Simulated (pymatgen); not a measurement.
# Fe₂S₃ with part of its S replaced by Te

Fe₂S₃ (space group R3̄c, No. 167), a = 5.735 Å and c = 14.826 Å (computed by DFT). Kinematic patterns for Cu Kα radiation (1.5418 Å), with 5 %, 30 % and 50 % of the S atoms replaced at random by Te. Each pattern is scaled to its strongest line.

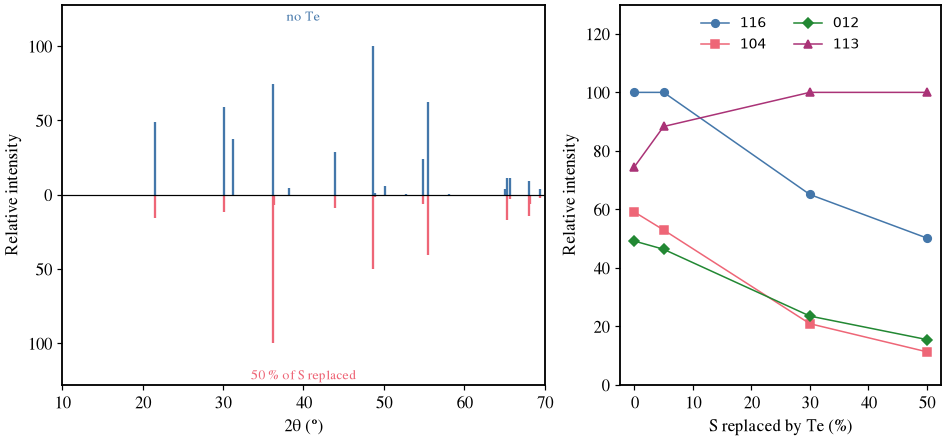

(116) at 48.64° changes most, from 100 % of the strongest line to 50 %. Te has 52 electrons, S 16, so the site scatters X-rays more strongly, and lines in which it adds to or cancels the other atoms grow or fade. The cell was kept fixed, so the lines stay where they are; in a real solid solution the lattice constants would change too and shift them. The structure is taken as given: this run doesn't tell whether it is the form that the compound takes at room conditions.

Measured cost of the runs behind these results (pymatgen, X-ray powder pattern, Fe2S3): 4 runs, 1.5 s each, on 1 thread of Arm Neoverse V1, shared host.
